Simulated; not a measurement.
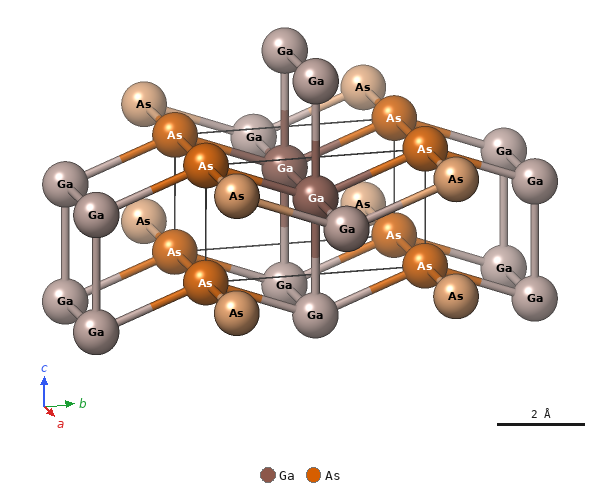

**Figure 1.** The structure as given in the input (ball-and-stick view of the cell of the calculation, seen slightly off an axis; neighbours outside the cell are drawn fainter).

**GaAs: single-point calculation**

The run: single-point calculation of GaAs (Pm, 2 atoms in the cell). Method and program: DFT PBE, scalar-relativistic, plane waves, PAW, no spin polarisation.

The structure derives from a Materials Project entry. It belongs to a series of runs on one base structure; here: strain +0.0050 x Voigt [0, 0, 0, 0, 1, 0], atoms carried along.

What the program printed:
```
Engine: dft, x86_64-unknown-linux-gnu
Pseudopotentials: kind: paw
Pseudopotential: Ga, paw, valence charge 13, recommended cutoff 420 eV (normal), Ga.paw
Pseudopotential: As, paw, valence charge 15, recommended cutoff 420 eV (normal), As.paw
Functional definition: PBE
  parameter kappa = 0.804
  parameter beta = 0.06672455060314922
  exchange = pbe_x(kappa = kappa, mu = beta*pi^2/3)
  correlation = pbe_c(beta = beta)
Crystal: 2 atoms, lattice volume = 39.781 Å³
Basis set: ecut = 420 eV, 785 PW (Γ), exchange–correlation on 36×72×40 points (8 copies of the dense FFT grid, shifted against one another)
Bands: 18, of which v1, the nominal top of the filled ones, is band 14 counted from 1 (13 counted from 0)
Symmetry: 2 space group operations
Space group: Pm (ITA 6), of the structure as read, at distance tolerance 3.4e-5 Å
k-points: 876 of 2880 (time reversal used)
Non-local potential: Ga, projectors of the file, l = 0: 2, l = 1: 2, l = 2: 3, l = 3: 1
Non-local potential: As, projectors of the file, l = 0: 2, l = 1: 2, l = 2: 3, l = 3: 1
PAW form: soft (Blöchl's): semilocal exchange-correlation on the pseudo side does not see the compensation charge
PAW one-centre angular grid: Ga, 590 points (default); XC on 64 Gauss nodes
PAW one-centre angular grid: As, 590 points (default); XC on 64 Gauss nodes
Initial density: superposition of atomic densities (neutral atoms: chi_scale 0, normalization atom), corrected by the library's trained network
Initial wavefunctions: pseudopotential atomic-orbital guess
Functional: x = pbe(κ = 0.804, μ = 0.2195149727645171), c = pbe(β = 0.06672455060314922)
SCF iter   1: F=—  HF=-8638.961286 eV  |F-HF|=—  |Δ(HF+E_count)|=         —  Δρ=1.29e-3  dr2=5.16e-4  ethr=1.77e-3  ⟨swp⟩=5.0  Hψ=67907  notcnv=0
preconditioner: auto → Kerker (q_TF=auto, 2.573 Å⁻¹)  [metal: Δε(μ)=0.004 eV  Ē_g=15.061 eV  σ=0.150 eV  W_gap=0.02  n_scr=12 (ndim 8)  ℏωp=25.0 eV  f_vac=0.000  D(μ)=1.14/eV (n_scr^D=4)]
SCF iter   2: F=—  HF=-8638.960930 eV  |F-HF|=—  |Δ(HF+E_count)|=   3.56e-4  Δρ=8.53e-4  dr2=2.43e-4  ethr=1.84e-6  ⟨swp⟩=1.7  Hψ=25476  notcnv=0
SCF iter   3: F=—  HF=-8638.960968 eV  |F-HF|=—  |Δ(HF+E_count)|=   3.79e-5  Δρ=3.24e-4  dr2=2.45e-5  ethr=8.68e-7  ⟨swp⟩=2.0  Hψ=27818  notcnv=0
SCF iter   4: F=—  HF=-8638.960939 eV  |F-HF|=—  |Δ(HF+E_count)|=   2.84e-5  Δρ=1.52e-4  dr2=4.98e-6  ethr=8.74e-8  ⟨swp⟩=2.0  Hψ=27736  notcnv=0
SCF iter   5: F=—  HF=-8638.960940 eV  |F-HF|=—  |Δ(HF+E_count)|=   6.08e-7  Δρ=5.55e-5  dr2=1.20e-6  ethr=1.78e-8  ⟨swp⟩=2.0  Hψ=26419  notcnv=0
SCF iter   6: F=—  HF=-8638.960940 eV  |F-HF|=—  |Δ(HF+E_count)|=   4.80e-8  Δρ=3.22e-5  dr2=1.84e-7  ethr=4.28e-9  ⟨swp⟩=2.0  Hψ=23335  notcnv=0
SCF iter   7: F=-8638.960940 eV  HF=-8638.960940 eV  |F-HF|=5.05e-9  |Δ(HF+E_count)|=   9.81e-8  Δρ=7.23e-6  dr2=2.17e-8  ethr=3.57e-10  ⟨swp⟩=8.6  Hψ=111974  notcnv=0
SCF 1 converged in 7 iterations: F = -8638.960940 eV  dr2 = 2.17e-8
  Residual-converged pass: ⟨swp⟩=1.0  Hψ=19296  notcnv=0  max |occ|·‖R‖ = 7.1e-9 eV (tolerance 1.0e-8 eV)  dr2=2.17e-8  dr2_onsite=1.06e-8  max |Δocc| = 3.3e-10
  greatest PAW one-centre occupation: 0.999 electrons in one spin orbital (limit 2), on the As atom at site 1 (counted from 0), in its partial waves of l = 2
```

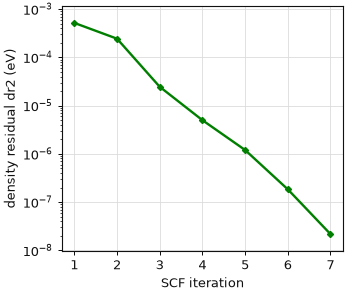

**Figure 2.** Convergence of the self-consistent field: density residual dr2 against the SCF iteration. The residual falls at every step.

```
SCF converged after 7 iterations
Free energy (F): -8638.960940 eV
Harris-Foulkes:  -8638.960940 eV  (|F-HF|=5.05e-9)
Internal energy: -8638.948072 eV  (E = F + TS)
E sigma→0 (E₀):  -8638.954506 eV
Entropy (-TS):   -0.012868 eV (-6.434 meV/atom)
Fermi energy:    10.168529 eV
--- Per-component energies (eV) ---
  E_band       = -263.765728
  E_kinetic    = 216.786663
  E_local      = -3400.916263  (includes V_loc(G=0)·N_el)
  E_nonlocal   = -248.353119
  E_hartree    = 1739.536576
  E_xc         = -148.381819
  E_vxc        = -137.097285  (∫ρ·V_xc dr)
  E_paw        = -3820.452776  (= ΣΔE_a)
  E_vpaw       = -173.259300  (= ΣTr[D̂ρ^β])
  E_aug_tail   = -0.000113  (compensation charges beyond the density's cutoff)
  E_ewald      = -2977.167221
  E_smearing   = -0.012868  (= −TS)
  E_closure    = 0.000000  (closes the sum)
  Σ components = -8638.960940   (vs F -8638.960940, Δ=0.00e0)
--- Forces (eV/Å), atoms counted from 1 ---
  atom   1  Ga    -0.00093601    -0.00000000     0.04680858
  atom   2  As     0.00093601     0.00000000    -0.04680505
  max |Σ_I F_I| component: 3.53e-6 eV/Å
--- Stress (GPa, compression-positive) ---
        0.721794      -0.000000      -0.000849
       -0.000000      -0.278216      -0.000000
       -0.000849      -0.000000      -0.568179
  P = ⅓ Tr σ = -0.0415 GPa (-0.415 kbar)
--- Band table (eV; the first three rows and the last of 876) ---
  k-point 0: bands = ["-25.7590", "-25.6677", "-25.6670", "-25.6483", "-25.6367", "-4.8634", "-4.7568", "-4.5068", "-4.4347", "-4.3833", "-3.4982", "2.5436", "4.7490", "14.0298", "15.7909", "17.2020", "18.0122", "20.2448"]
  k-point 1: bands = ["-25.7575", "-25.6680", "-25.6665", "-25.6491", "-25.6366", "-4.8576", "-4.7479", "-4.5133", "-4.4343", "-4.3870", "-3.4339", "2.6087", "4.8228", "13.1828", "15.8470", "17.1437", "18.1482", "20.1721"]
  k-point 2: bands = ["-25.7534", "-25.6696", "-25.6638", "-25.6512", "-25.6365", "-4.8431", "-4.7213", "-4.5316", "-4.4331", "-4.3976", "-3.2413", "2.8032", "5.0424", "11.5570", "16.0123", "16.8890", "16.9660", "20.7565"]
  k-point 875: bands = ["-25.7190", "-25.6678", "-25.6643", "-25.6369", "-25.6171", "-4.7311", "-4.6323", "-4.6232", "-4.4806", "-4.2499", "3.0961", "6.7434", "7.1506", "8.7172", "10.2898", "10.4583", "13.7085", "14.8008"]
```

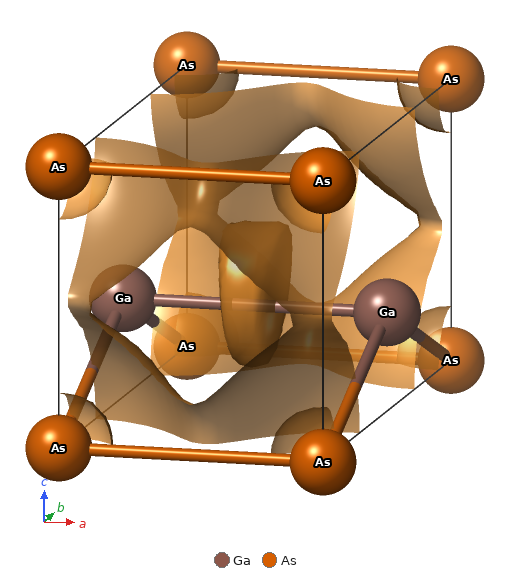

**Figure 3.** Isosurface of the electron localisation function at 0.45 (orange), seen slightly off an axis. Core shells and regions of very low density are left out. Sticks mark near contacts. The outline is the cell set on symmetry axes. Values along the shortest contacts: Ga–Ga (2.68 Å): the ELF is about 0.60 at the midpoint; no shared electron pair. As–As (2.68 Å): the ELF peaks at about 0.65 between the atoms. The fields are those of the smooth PAW valence density.

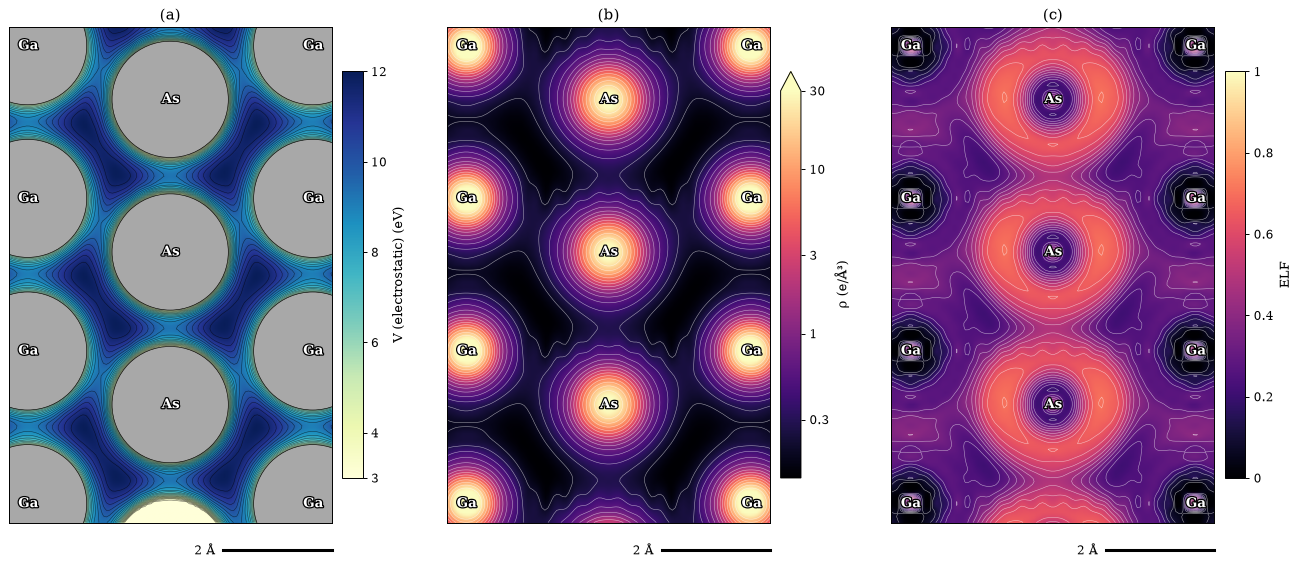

**Figure 4.** (a) electrostatic potential energy of an electron; (b) valence charge density (pseudo); (c) electron localisation function on the (100) plane of the conventional cell. Grey discs, where drawn, cover atomic cores. Ga–As (2.82 Å): ρ is about 0.26 e/Å³ halfway; the ELF is about 0.50 at the midpoint. Ga–Ga (2.82 Å): ρ at the midpoint is about 0.19 e/Å³; the ELF is about 0.35 at the midpoint (no shared electron pair). Away from the nuclei the density in this plane falls to 0.13 e/Å³ at its lowest. The strong features right at Ga lie inside the PAW spheres (semicore, d or f shells) and say nothing about bonding. Outside the cores the potential energy rises away from the atoms and is highest about 1.7 Å from the nearest atoms; outside the discs it spans about 8 eV, and its zero is arbitrary.

This output came from the following input.

The input:
```yaml
crystal:
  lattice:
    - [2.675063, 0.0, 0.0066876575]
    - [0.0, 5.269478, 0.0]
    - [0.00705525, 0.0, 2.8221]
  atoms:
    - { symbol: Ga, position: [0.0, 0.5, 0.649387] }
    - { symbol: As, position: [0.0, 0.0, 0.000613] }
basis:
  ecutwfc: 420
kpoints:
  mp_grid: { grid: [18, 10, 16] }
hamiltonian:
  xc: pbe
scf:
  occupations: { method: gaussian, width: 0.15 }
output:
  forces: true
  stress: true
  eigenvalues: true
  write_density: true
  write_potential: true
  elf: true
  volumetric_format: npy
```

Launch command:
```bash
dft run input.yaml --threads 1 --pin off --max-ram 2560MiB --backend cpu --events-out ev --progress --plain --runs-dir out
```

Results in brief:

- outcome: converged
- space group (tolerance 0.01 Å): Pm (6)
- electrons treated: 28
- free energy: −8638.9609 eV
- Fermi energy: 10.169 eV
- gap on the k-point mesh: none (metallic)
- pressure: −0.04 GPa
- largest force (length of the vector): 0.047 eV/Å
- hardware: 1 thread of AMD EPYC (Zen 3), 189 GiB of memory available, shared host
- wall time: 1.7 min
- peak memory: 0.89 GiB
